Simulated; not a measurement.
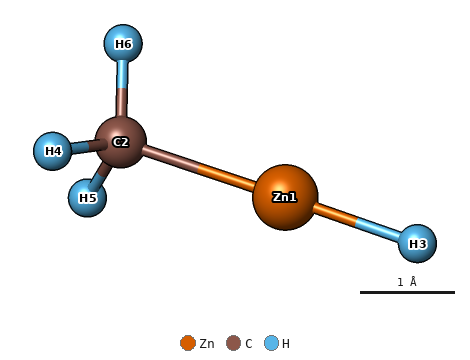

**Figure 1.** The input geometry (ball-and-stick view, seen at a tilt; atoms are numbered from 1 in the order of the input). Sticks mark near contacts.

# Geometry relaxation, with input and output: CH$_{4}$Zn

- system: CH$_{4}$Zn
- method: RKS PBE0-D4/def2-TZVP

Figures and captions count atoms from 1; the log counts them from 0 in places.

The input:
```yaml
crystal:
  periodic: [false, false, false]
  atoms:
    - {symbol: Zn, position_ang: [0.569492, -0.165859, -0.134456]}
    - {symbol: C, position_ang: [-0.794709, -0.329714, -1.497135]}
    - {symbol: H, position_ang: [1.680143, -0.041770, 0.947123]}
    - {symbol: H, position_ang: [-1.408861, -1.216872, -1.325465]}
    - {symbol: H, position_ang: [-0.346476, -0.413575, -2.489895]}
    - {symbol: H, position_ang: [-1.451559, 0.543252, -1.493059]}
basis:
  gaussian: {orbitals: def2-TZVP}
hamiltonian: {xc: pbe0, dispersion: d4}
relax: {f_tol: 0.005, max_steps: 200}
```

Hardware: 4 threads of Arm Neoverse N1, 23 GiB of memory available, shared host.

Launched with:
```bash
dft run in.yaml --threads 4 --pin off --events-out ev --progress --plain --max-ram 9574MiB
```

The program's output:
```
Functional definition: PBE0
  name "PBE0"
  cite "Adamo & Barone, J. Chem. Phys. 110, 6158 (1999) doi:10.1063/1.478522"
  cite "Perdew, Burke & Ernzerhof, Phys. Rev. Lett. 77, 3865 (1996) doi:10.1103/PhysRevLett.77.3865"
  parent pbe
  parameter a = 0.25
  parameter kappa = 0.804
  parameter beta = 0.06672455060314922
  exchange = (1 - a)*pbe_x(kappa = kappa, mu = beta*pi^2/3) + a*exact_x
  correlation = pbe_c(beta = beta)
897 factors; their error is unknown
mean field evaluation 1: about -49506.5259 eV, gradient 6.2e1 eV
mean field evaluation 2: about -49498.9817 eV, gradient 9.5e1 eV
mean field evaluation 4: about -49513.6398 eV, gradient 5.9e0 eV
mean field evaluation 8: about -49513.7758 eV, gradient 5.5e-2 eV
mean field -49513.77579050 eV, -1819.5976986583 hartree, gradient 5.6e-5 eV, S^2 0.000000; 0 other end points of the search recorded, 0 dependent functions left out
the calculation of the forces begins
reference -49513.77582116 eV, -1819.5976997851 hartree; 20, 20 occupied and 83, 83 virtual orbitals, 897 factors
relax step   1: F+E_penalty+E_count = -49513.83098781 eV  Δ(F+E_penalty+E_count) = +0.000e0 eV  max|allowed force component| = 1.926e-1 eV/Å  Δτ_max = 0.0000 Å  (23 SCF iters, accepted)
these checks for a lower state are left out or cut short: starts, cluster_reference, orbital_swaps, neighbouring_geometries, increment
897 factors; their error is unknown
mean field evaluation 16: about -49513.6998 eV, gradient 4.1e-4 eV
mean field -49513.77709375 eV, -1819.5977465519 hartree, gradient 2.6e-5 eV, S^2 0.000000; 0 other end points of the search recorded, 0 dependent functions left out
the calculation of the forces begins
reference -49513.77712444 eV, -1819.5977476797 hartree; 20, 20 occupied and 83, 83 virtual orbitals, 897 factors
relax step   2: F+E_penalty+E_count = -49513.83230091 eV  Δ(F+E_penalty+E_count) = -1.313e-3 eV  max|allowed force component| = 5.932e-2 eV/Å  Δτ_max = 0.0085 Å  (28 SCF iters, accepted)
these checks for a lower state are left out or cut short: starts, cluster_reference, orbital_swaps, neighbouring_geometries, increment
897 factors; their error is unknown
mean field -49513.77723162 eV, -1819.5977516184 hartree, gradient 2.6e-5 eV, S^2 0.000000; 0 other end points of the search recorded, 0 dependent functions left out
the calculation of the forces begins
reference -49513.77726232 eV, -1819.5977527467 hartree; 20, 20 occupied and 83, 83 virtual orbitals, 897 factors
relax step   3: F+E_penalty+E_count = -49513.83244209 eV  Δ(F+E_penalty+E_count) = -1.412e-4 eV  max|allowed force component| = 3.781e-3 eV/Å  Δτ_max = 0.0031 Å  (29 SCF iters, accepted)
897 factors; their error is unknown
mean field evaluation 32: about -49498.9877 eV, gradient 9.5e1 eV
```

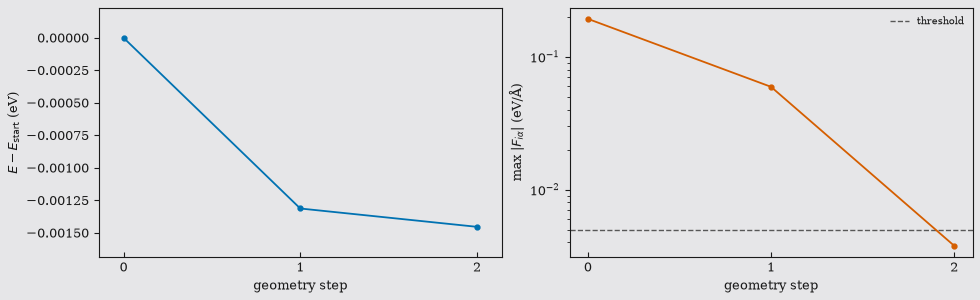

**Figure 2.** Progress of the relaxation, step by step (the first geometry is step 0 here and step 1 in the log). Zn1 moves most after the best rigid fit: 0.011 Å. By element the largest moves are Zn 0.011 Å, H 0.006 Å, C 0.003 Å. Among the contacts that change: Zn1–H3 1.555 → 1.544 Å, Zn1–C2 1.935 → 1.941 Å. After 2 geometry steps the energy has fallen by 0.001 eV. Largest force component: 0.19 eV/Å at the start, 0.0038 eV/Å at the end. (Atoms are counted from 1 in the order of the input.)

```
mean field -49513.77723162 eV, -1819.5977516184 hartree, gradient 2.8e-5 eV, S^2 0.000000; 1 other end points of the search recorded, 0 dependent functions left out
the calculation of the forces begins
reference -49513.77726232 eV, -1819.5977527467 hartree; 20, 20 occupied and 83, 83 virtual orbitals, 897 factors
Total energy: -49513.83247279 eV, -1819.5997816939 hartree
Atom 0 at     0.580724    -0.167991    -0.133611 Å, force     0.001224    -0.000308    -0.000099 eV/Å
Atom 1 at    -0.793314    -0.329497    -1.495045 Å, force    -0.001007    -0.001302    -0.003781 eV/Å
Atom 2 at     1.674859    -0.040044     0.948703 Å, force     0.000399     0.000451     0.001500 eV/Å
Atom 3 at    -1.410682    -1.215979    -1.327423 Å, force    -0.000161    -0.000411     0.000859 eV/Å
Atom 4 at    -0.350940    -0.413502    -2.491265 Å, force    -0.000075     0.000202     0.000595 eV/Å
Atom 5 at    -1.452617     0.542475    -1.494246 Å, force    -0.000380     0.001368     0.000926 eV/Å
Dipole moment:    -0.072517    -0.008390    -0.071483 e Å
```

Trajectory as extended XYZ (Å, eV, eV/Å), 3 frames, from step=1 to step=3:
```
6
Properties=species:S:1:pos:R:3:forces:R:3 step=1 energy=-49513.83099
Zn    0.5695   -0.1659   -0.1345    0.1926   0.0054   0.1382
C    -0.7947   -0.3297   -1.4971   -0.0229   0.0043   0.0119
H     1.6801   -0.0418    0.9471   -0.1083  -0.0046  -0.0829
H    -1.4089   -1.2169   -1.3255   -0.0236  -0.0081  -0.0202
H    -0.3465   -0.4136   -2.4899   -0.0100  -0.0011  -0.0211
H    -1.4516    0.5433   -1.4931   -0.0278   0.0040  -0.0259
6
Properties=species:S:1:pos:R:3:forces:R:3 step=2 energy=-49513.83230
Zn    0.5778   -0.1677   -0.1346    0.0593   0.0049   0.0522
C    -0.7939   -0.3294   -1.4953   -0.0105   0.0001  -0.0005
H     1.6764   -0.0406    0.9483   -0.0328  -0.0023  -0.0278
H    -1.4103   -1.2160   -1.3269   -0.0070  -0.0062  -0.0044
H    -0.3490   -0.4134   -2.4899   -0.0026  -0.0015  -0.0149
H    -1.4530    0.5425   -1.4945   -0.0064   0.0050  -0.0047
6
Properties=species:S:1:pos:R:3:forces:R:3 step=3 energy=-49513.83244
Zn    0.5807   -0.1680   -0.1336    0.0012  -0.0003  -0.0001
C    -0.7933   -0.3295   -1.4950   -0.0010  -0.0013  -0.0038
H     1.6749   -0.0400    0.9487    0.0004   0.0005   0.0015
H    -1.4107   -1.2160   -1.3274   -0.0002  -0.0004   0.0009
H    -0.3509   -0.4135   -2.4913   -0.0001   0.0002   0.0006
H    -1.4526    0.5425   -1.4942   -0.0004   0.0014   0.0009
```

Key numbers:

```csv
quantity,value
outcome,converged
total energy,−49513.8325 eV
mean-field energy,−49513.7773 eV
dispersion energy,−0.0552 eV
SCF solution under orbital rotations,stable
largest force (length of the vector) at the end,0.004 eV/Å
dipole moment,0.49 D
wall time,5.5 s (CPU time 18 s)
peak memory,0.44 GiB
```
